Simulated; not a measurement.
# BN: a frozen normal mode, part 2 of 2

The task, for BN: freeze in mode 10 at growing amplitude.

DFT PBE, scalar-relativistic, plane waves, PAW. Earlier steps stand in the parts before.

## Step 11: Point x = 0.075 Å

Contents of input.yaml:

```yaml
crystal:
  lattice:
    - [2.5539396017, 0.0, 0.0]
    - [-1.2769698009, 2.2117765748, 0.0]
    - [0.0, 0.0, 4.226855]
  atoms:
    - { symbol: B, position: [0.6836213629, 0.3672427258, 0.999724] }
    - { symbol: B, position: [0.3502880296, 0.7005760592, 0.499724] }
    - { symbol: "N", position: [0.6535817615, 0.307163523, 0.625276] }
    - { symbol: "N", position: [0.3202484282, 0.6404968564, 0.125276] }
basis:
  ecutwfc: 420
kpoints:
  mp_grid: { grid: [12, 12, 6] }
hamiltonian:
  xc: pbe
scf:
  occupations: { method: gaussian, width: 0.05 }
output:
  forces: true
  stress: true
  eigenvalues: true
```

Command:

```bash
$ dft run input.yaml --threads 2 --pin off --max-ram 5120MiB --backend cpu --events-out ev --progress --plain --runs-dir out
```

Log, shortened:

```text
Warning: RAYON_NUM_THREADS=2 ignored (pool sized by the plan → 2); use --threads N
[...]
Pseudopotentials: kind: paw
Pseudopotential: B, paw, valence charge 3, recommended cutoff 420 eV (normal), B.paw
Pseudopotential: N, paw, valence charge 5, recommended cutoff 420 eV (normal), N.paw
Functional definition: PBE
[...]
Crystal: 4 atoms, lattice volume = 23.876 Å³
Basis set: ecut = 420 eV, 465 PW (Γ), exchange–correlation on 36×36×60 points (8 copies of the dense FFT grid, shifted against one another)
Bands: 12, of which v1, the nominal top of the filled ones, is band 8 counted from 1 (7 counted from 0)
Symmetry: 2 space group operations
Space group: Cm (ITA 8), of the structure as read, at distance tolerance 2.9e-5 Å
k-points: 242 of 864 (time reversal used)
[...]
SCF iter   1: F=—  HF=-1084.055093 eV  |F-HF|=—  |Δ(HF+E_count)|=         —  Δρ=2.93e-3  dr2=8.79e-4  ethr=1.77e-3  ⟨swp⟩=5.8  Hψ=15753  notcnv=0
[...]
SCF iter   6: F=-1084.055794 eV  HF=-1084.055794 eV  |F-HF|=1.12e-8  |Δ(HF+E_count)|=   2.99e-8  Δρ=9.63e-6  dr2=9.82e-9  ethr=6.25e-10  ⟨swp⟩=5.0  Hψ=13268  notcnv=0
[...]
SCF converged after 6 iterations
Free energy (F): -1084.055794 eV
[...]
E sigma→0 (E₀):  -1084.055794 eV
Fermi energy:    14.027240 eV
[...]
--- Forces (eV/Å), atoms counted from 1 ---
  atom   1  B      0.00000000    -2.59610379    -0.37906483
  atom   2  B      0.00000000    -3.81468651    -0.51781413
  atom   3  N     -0.00000000     3.85590370     0.52025178
  atom   4  N     -0.00000000     2.55483785     0.37661308
[...]
--- Stress (GPa, compression-positive) ---
        3.610323      -0.000000      -0.000000
       -0.000000      10.459095       4.308081
       -0.000000       4.308139       1.420173
  P = ⅓ Tr σ = 5.1632 GPa (51.632 kbar)
--- Band table (eV; the first three rows and the last of 242) ---
  k-point 0: bands = ["-9.1358", "-5.0630", "0.3407", "8.6538", "8.6789", "10.6078", "11.4886", "11.8074", "19.1167", "19.1700", "19.6108", "20.1577"]
[...]
```

Run time: 4.3 s. Hardware: 2 threads of Intel Xeon Platinum 8259CL at 2.50GHz (Skylake/Cascade Lake), shared host; peak memory 0.42 GiB.

## Step 12: Variant: occupations.method fermi_dirac, occupations.width 0.005, dr2_threshold 1.0e-08

input.yaml, as its differences from that of step 11:

```diff
@@ -17,6 +17,7 @@
 scf:
-  occupations: { method: gaussian, width: 0.05 }
+  occupations: { method: fermi_dirac, width: 0.005 }
+  convergence: { dr2_threshold: 1.0e-08 }
 output:
   forces: true
+  eigenvalues: true
   stress: true
-  eigenvalues: true
```

Command:

```bash
$ dft run input.yaml --threads 2 --pin off --max-ram 5120MiB --backend cpu --events-out ev --progress --plain --runs-dir out
```

Log, shortened:

```text
Warning: output.stress: scf.convergence.dr2_threshold = 1e-8 eV is looser than the 4e-10 eV advised for a printed stress (1e-10 eV for each atom of the cell: 4). What an SCF threshold leaves in a stress goes as its square root, and in the free energy as the threshold itself, and one [...]
Warning: RAYON_NUM_THREADS=2 ignored (pool sized by the plan → 2); use --threads N
[...]
Pseudopotentials: kind: paw
Pseudopotential: B, paw, valence charge 3, recommended cutoff 420 eV (normal), B.paw
Pseudopotential: N, paw, valence charge 5, recommended cutoff 420 eV (normal), N.paw
Functional definition: PBE
[...]
Crystal: 4 atoms, lattice volume = 23.876 Å³
Basis set: ecut = 420 eV, 465 PW (Γ), exchange–correlation on 36×36×60 points (8 copies of the dense FFT grid, shifted against one another)
Bands: 12, of which v1, the nominal top of the filled ones, is band 8 counted from 1 (7 counted from 0)
Symmetry: 2 space group operations
Space group: Cm (ITA 8), of the structure as read, at distance tolerance 2.9e-5 Å
k-points: 242 of 864 (time reversal used)
[...]
SCF iter   1: F=—  HF=-1084.055092 eV  |F-HF|=—  |Δ(HF+E_count)|=         —  Δρ=2.93e-3  dr2=8.80e-4  ethr=1.77e-3  ⟨swp⟩=5.2  Hψ=16454  notcnv=0
[...]
SCF iter   7: F=-1084.055794 eV  HF=-1084.055794 eV  |F-HF|=2.64e-10  |Δ(HF+E_count)|=   1.46e-8  Δρ=1.90e-6  dr2=6.53e-10  ethr=6.25e-11  ⟨swp⟩=4.0  Hψ=9671  notcnv=0
[...]
SCF converged after 7 iterations
Free energy (F): -1084.055794 eV
[...]
E sigma→0 (E₀):  -1084.055794 eV
Fermi energy:    14.025761 eV
[...]
--- Forces (eV/Å), atoms counted from 1 ---
  atom   1  B      0.00000000    -2.59611298    -0.37906268
  atom   2  B      0.00000000    -3.81465881    -0.51779945
  atom   3  N     -0.00000000     3.85590783     0.52024379
  atom   4  N     -0.00000000     2.55485676     0.37661796
[...]
--- Stress (GPa, compression-positive) ---
        3.609874      -0.000000      -0.000000
       -0.000000      10.458386       4.308057
       -0.000000       4.308113       1.419949
  P = ⅓ Tr σ = 5.1627 GPa (51.627 kbar)
--- Band table (eV; the first three rows and the last of 242) ---
  k-point 0: bands = ["-9.1358", "-5.0630", "0.3407", "8.6539", "8.6789", "10.6078", "11.4885", "11.8075", "19.1168", "19.1700", "19.6108", "20.1577"]
[...]
```

Wall time 4.9 s (2 threads of Intel Xeon Platinum 8259CL at 2.50GHz (Skylake/Cascade Lake), shared host); peak memory 0.42 GiB.

| run | ending | energy change | pressure (GPa) | gap (eV) | force (eV/Å) | cycles | time |
| --- | --- | --- | --- | --- | --- | --- | --- |
| step 11 | converged | 0 | 5.2 | 4.44 | 3.89 | 6 | 4.3 s |
| variant | converged | 0.0 meV/atom (σ→0) | 5.2 | 4.44 | 3.89 | 7 | 4.9 s |

The changed input (smearing and convergence setting) leaves the energy the same to the digits printed. Cost: 7 SCF cycles against 6.

## Step 13: x = 0.045 Å

Contents of input.yaml:

```yaml
crystal:
  lattice:
    - [2.5539396017, 0.0, 0.0]
    - [-1.2769698009, 2.2117765748, 0.0]
    - [0.0, 0.0, 4.226855]
  atoms:
    - { symbol: B, position: [0.6768394844, 0.3536789688, 0.999724] }
    - { symbol: B, position: [0.3435061511, 0.6870123022, 0.499724] }
    - { symbol: "N", position: [0.6588157236, 0.3176314472, 0.625276] }
    - { symbol: "N", position: [0.3254823902, 0.6509647805, 0.125276] }
basis:
  ecutwfc: 420
kpoints:
  mp_grid: { grid: [12, 12, 6] }
hamiltonian:
  xc: pbe
scf:
  occupations: { method: gaussian, width: 0.05 }
output:
  forces: true
  stress: true
  eigenvalues: true
```

Command:

```bash
$ dft run input.yaml --threads 2 --pin off --max-ram 5120MiB --backend cpu --events-out ev --progress --plain --runs-dir out
```

Log, shortened:

```text
[...]
SCF converged after 6 iterations
Free energy (F): -1084.328829 eV
[...]
E sigma→0 (E₀):  -1084.328829 eV
Fermi energy:    13.923136 eV
[...]
--- Forces (eV/Å), atoms counted from 1 ---
  atom   1  B      0.00000000    -1.71239495    -0.13572990
  atom   2  B      0.00000000    -2.14701585    -0.16521384
  atom   3  N     -0.00000000     2.16245407     0.16581567
  atom   4  N     -0.00000000     1.69695087     0.13509997
[...]
--- Stress (GPa, compression-positive) ---
        1.462745      -0.000000      -0.000000
       -0.000000       3.845857       2.484269
       -0.000000       2.484310       0.164132
  P = ⅓ Tr σ = 1.8242 GPa (18.242 kbar)
--- Band table (eV; the first three rows and the last of 242) ---
  k-point 0: bands = ["-9.1268", "-5.0354", "0.3417", "8.9031", "8.9228", "10.6839", "11.3018", "11.5146", "19.3305", "19.3741", "19.7096", "20.3619"]
[...]
```

Wall time 4.3 s (2 threads of Intel Xeon Platinum 8259CL at 2.50GHz (Skylake/Cascade Lake), shared host); peak memory 0.42 GiB.

## Step 14: Variant: scf.algorithm direct_min, preconditioner ldos

input.yaml, as its differences from that of step 13:

```diff
@@ -18,5 +18,7 @@
   occupations: { method: gaussian, width: 0.05 }
+  algorithm: direct_min
+  mixing: { preconditioner: ldos }
 output:
   forces: true
+  eigenvalues: true
   stress: true
-  eigenvalues: true
```

Command:

```bash
$ dft run input.yaml --threads 2 --pin off --max-ram 5120MiB --backend cpu --events-out ev --progress --plain --runs-dir out
```

Log, shortened:

```text
Warning: RAYON_NUM_THREADS=2 ignored (pool sized by the plan → 2); use --threads N
[...]
Pseudopotentials: kind: paw
Pseudopotential: B, paw, valence charge 3, recommended cutoff 420 eV (normal), B.paw
Pseudopotential: N, paw, valence charge 5, recommended cutoff 420 eV (normal), N.paw
Functional definition: PBE
[...]
Crystal: 4 atoms, lattice volume = 23.876 Å³
Basis set: ecut = 420 eV, 465 PW (Γ), exchange–correlation on 36×36×60 points (8 copies of the dense FFT grid, shifted against one another)
Bands: 12, of which v1, the nominal top of the filled ones, is band 8 counted from 1 (7 counted from 0)
Symmetry: 2 space group operations
Space group: Cm (ITA 8), of the structure as read, at distance tolerance 2.9e-5 Å
k-points: 242 of 864 (time reversal used)
[...]
SCF iter   1: F=—  HF=-1084.328314 eV  |F-HF|=—  |Δ(HF+E_count)|=         —  Δρ=2.86e-3  dr2=9.45e-4  ethr=1.77e-3  ⟨swp⟩=7.8  Hψ=14554  notcnv=1
[...]
SCF converged after 4 iterations
Stability not checked: this state was not tested for a lower state beside it, because a direct minimisation reached the state, and no test of it is asked (direct_minimisation; see scf.lower_state_search)
Free energy (F): -1084.328829 eV
[...]
E sigma→0 (E₀):  -1084.328829 eV
Fermi energy:    13.923099 eV
[...]
--- Forces (eV/Å), atoms counted from 1 ---
  atom   1  B      0.00000000    -1.71237121    -0.13566982
  atom   2  B      0.00000000    -2.14701655    -0.16514823
  atom   3  N     -0.00000000     2.16251630     0.16573026
  atom   4  N     -0.00000000     1.69700311     0.13505087
[...]
--- Stress (GPa, compression-positive) ---
        1.460773      -0.000000      -0.000000
       -0.000000       3.844216       2.484233
       -0.000000       2.484271       0.164035
  P = ⅓ Tr σ = 1.8230 GPa (18.230 kbar)
--- Band table (eV; the first three rows and the last of 242) ---
  k-point 0: bands = ["-9.1269", "-5.0355", "0.3417", "8.9030", "8.9228", "10.6838", "11.3017", "11.5145", "19.3305", "19.3740", "19.7095", "20.3618"]
[...]
```

Wall time 7.7 s (2 threads of Intel Xeon Platinum 8259CL at 2.50GHz (Skylake/Cascade Lake), shared host); peak memory 0.48 GiB.

| run | ending | energy change | pressure (GPa) | gap (eV) | force (eV/Å) | cycles | time |
| --- | --- | --- | --- | --- | --- | --- | --- |
| step 13 | converged | 0 | 1.8 | 4.82 | 2.17 | 6 | 4.3 s |
| variant | converged | 0.0 meV/atom | 1.8 | 4.82 | 2.17 | 4 | 7.7 s |

With the changed solver and mixing the energy agrees within 0.5 meV/atom. Cost: 4 SCF cycles against 6, 7.7 s against 4.3 s.

## Step 15: Point x = 0.015 Å

Contents of input.yaml:

```yaml
crystal:
  lattice:
    - [2.5539396017, 0.0, 0.0]
    - [-1.2769698009, 2.2117765748, 0.0]
    - [0.0, 0.0, 4.226855]
  atoms:
    - { symbol: B, position: [0.6700576059, 0.3401152118, 0.999724] }
    - { symbol: B, position: [0.3367242726, 0.6734485452, 0.499724] }
    - { symbol: "N", position: [0.6640496856, 0.3280993713, 0.625276] }
    - { symbol: "N", position: [0.3307163523, 0.6614327046, 0.125276] }
basis:
  ecutwfc: 420
kpoints:
  mp_grid: { grid: [12, 12, 6] }
hamiltonian:
  xc: pbe
scf:
  occupations: { method: gaussian, width: 0.05 }
output:
  forces: true
  stress: true
  eigenvalues: true
```

Command:

```bash
$ dft run input.yaml --threads 2 --pin off --max-ram 5120MiB --backend cpu --events-out ev --progress --plain --runs-dir out
```

Log, shortened:

```text
[...]
SCF converged after 6 iterations
Free energy (F): -1084.465724 eV
[...]
E sigma→0 (E₀):  -1084.465724 eV
Fermi energy:    13.804812 eV
[...]
--- Forces (eV/Å), atoms counted from 1 ---
  atom   1  B      0.00000000    -0.62051326    -0.00161734
  atom   2  B      0.00000000    -0.66858435    -0.00276916
  atom   3  N     -0.00000000     0.67032608     0.00271806
  atom   4  N     -0.00000000     0.61877053     0.00167071
[...]
--- Stress (GPa, compression-positive) ---
        0.340269      -0.000000      -0.000000
       -0.000000       0.600392       0.812402
       -0.000000       0.812417      -0.447778
  P = ⅓ Tr σ = 0.1643 GPa (1.643 kbar)
--- Band table (eV; the first three rows and the last of 242) ---
  k-point 0: bands = ["-9.1223", "-5.0216", "0.3423", "9.0500", "9.0533", "10.8440", "11.1842", "11.2339", "19.4878", "19.4979", "19.7106", "20.5473"]
[...]
```

Run time: 4.7 s. Hardware: 2 threads of Intel Xeon Platinum 8259CL at 2.50GHz (Skylake/Cascade Lake), shared host; peak memory 0.42 GiB.

## Step 16: Variant: xc_grid 1

input.yaml, as its differences from that of step 15:

```diff
@@ -12,2 +12,3 @@
   ecutwfc: 420
+  xc_grid: 1
 kpoints:
@@ -20,3 +21,3 @@
   forces: true
+  eigenvalues: true
   stress: true
-  eigenvalues: true
```

Command:

```bash
$ dft run input.yaml --threads 2 --pin off --max-ram 5120MiB --backend cpu --events-out ev --progress --plain --runs-dir out
```

Log, shortened:

```text
Warning: RAYON_NUM_THREADS=2 ignored (pool sized by the plan → 2); use --threads N
[...]
Pseudopotentials: kind: paw
Pseudopotential: B, paw, valence charge 3, recommended cutoff 420 eV (normal), B.paw
Pseudopotential: N, paw, valence charge 5, recommended cutoff 420 eV (normal), N.paw
Functional definition: PBE
[...]
Crystal: 4 atoms, lattice volume = 23.876 Å³
Basis set: ecut = 420 eV, 465 PW (Γ)
Bands: 12, of which v1, the nominal top of the filled ones, is band 8 counted from 1 (7 counted from 0)
Symmetry: 2 space group operations
Space group: Cm (ITA 8), of the structure as read, at distance tolerance 2.9e-5 Å
k-points: 242 of 864 (time reversal used)
[...]
SCF iter   1: F=—  HF=-1084.465398 eV  |F-HF|=—  |Δ(HF+E_count)|=         —  Δρ=2.72e-3  dr2=9.01e-4  ethr=1.77e-3  ⟨swp⟩=5.4  Hψ=15394  notcnv=0
[...]
SCF iter   6: F=-1084.465712 eV  HF=-1084.465712 eV  |F-HF|=2.17e-9  |Δ(HF+E_count)|=   8.82e-9  Δρ=3.34e-6  dr2=2.90e-9  ethr=5.80e-11  ⟨swp⟩=2.0  Hψ=9406  notcnv=0
[...]
SCF converged after 6 iterations
Free energy (F): -1084.465712 eV
[...]
E sigma→0 (E₀):  -1084.465712 eV
Fermi energy:    13.804811 eV
[...]
--- Forces (eV/Å), atoms counted from 1 ---
  atom   1  B      0.00000000    -0.62051563    -0.00175847
  atom   2  B      0.00000000    -0.66858068    -0.00291034
  atom   3  N     -0.00000000     0.67031814     0.00257510
  atom   4  N     -0.00000000     0.61876671     0.00152835
[...]
--- Stress (GPa, compression-positive) ---
        0.340521      -0.000000      -0.000000
       -0.000000       0.600623       0.812437
       -0.000000       0.812451      -0.447650
  P = ⅓ Tr σ = 0.1645 GPa (1.645 kbar)
--- Band table (eV; the first three rows and the last of 242) ---
  k-point 0: bands = ["-9.1223", "-5.0216", "0.3423", "9.0500", "9.0533", "10.8440", "11.1842", "11.2339", "19.4877", "19.4979", "19.7106", "20.5473"]
[...]
```

Wall time 5.3 s (2 threads of Intel Xeon Platinum 8259CL at 2.50GHz (Skylake/Cascade Lake), shared host); peak memory 0.41 GiB.

| run | ending | energy change | pressure (GPa) | gap (eV) | force (eV/Å) | cycles | time |
| --- | --- | --- | --- | --- | --- | --- | --- |
| step 15 | converged | 0 | 0.2 | 5.14 | 0.67 | 6 | 4.7 s |
| variant | converged | 0.0 meV/atom | 0.2 | 5.14 | 0.67 | 6 | 5.3 s |

Changing the numerical grids leaves the energy as it was (0.0 meV/atom).

## Step 17: The scan collected

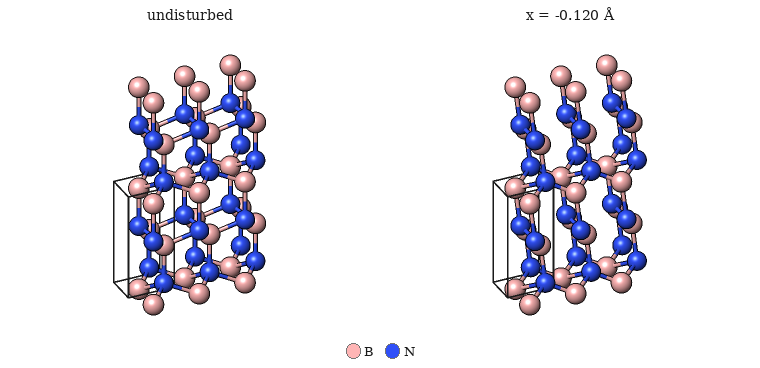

The undisturbed cell and the costliest point of the scan, at one scale, with neighbouring cells.

All points in order; energies are free energies above the reference cell:

```
 x (Å)  ΔE (meV/cell)  force along the mode (eV/Å)  pressure (GPa)  gap on the mesh (eV)
-0.120         1089.9                       18.107            13.4                  3.91
-0.060          273.6                        9.103             3.3                  4.63
 0.000            0.0                        0.000             0.0                  5.21
 0.015           17.1                       -2.284             0.2                  5.14
 0.030           68.5                       -4.564             0.8                  4.99
 0.045          154.0                       -6.838             1.8                  4.82
 0.075          427.1                      -11.358             5.2                  4.44
 0.090          614.3                      -13.607             7.5                  4.25
 0.105          835.3                      -15.853            10.2                  4.08
```

Not run, since symmetry makes them alike: 0.120 repeats -0.120, -0.090 repeats 0.090, 0.060 repeats -0.060, -0.030 repeats 0.030. Energy, pressure and gap are the same there.

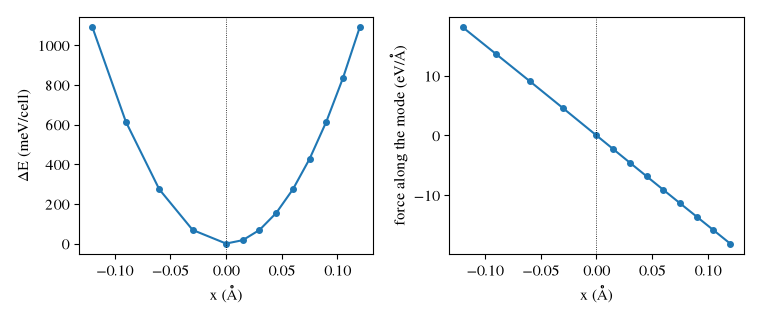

ΔE and force along the mode along the scan; points alike by symmetry are filled in.

## Step 18: Outcome

The summary covers parts 1 to 2.

| quantity | value |
| --- | --- |
| harmonic wavenumber of the mode | 1040 cm⁻¹ |
| the same from the force at an amplitude of 0.015 Å | 1040 cm⁻¹ |
| step 5, run with occupations.method fermi_dirac, occupations.width 0.025, dr2_threshold 1.0e-05 (against step 4) | 0.0 meV/atom |
| step 10, run with occupations.method fermi_dirac, occupations.width 0.2 (against step 9) | 0.0 meV/atom |
| step 12, run with occupations.method fermi_dirac, occupations.width 0.005, dr2_threshold 1.0e-08 (against step 11) | 0.0 meV/atom |
| step 14, run with scf.algorithm direct_min, preconditioner ldos (against step 13) | 0.0 meV/atom |
| step 16, run with xc_grid 1 (against step 15) | 0.0 meV/atom |

What this shows: The force at the smallest amplitude gives 1040 cm⁻¹ against 1040 cm⁻¹ from the phonon run, so the curve is close to a parabola there. The undisturbed cell stays the lowest of the sampled points. The gap on the mesh stays between 3.91 and 5.21 eV.
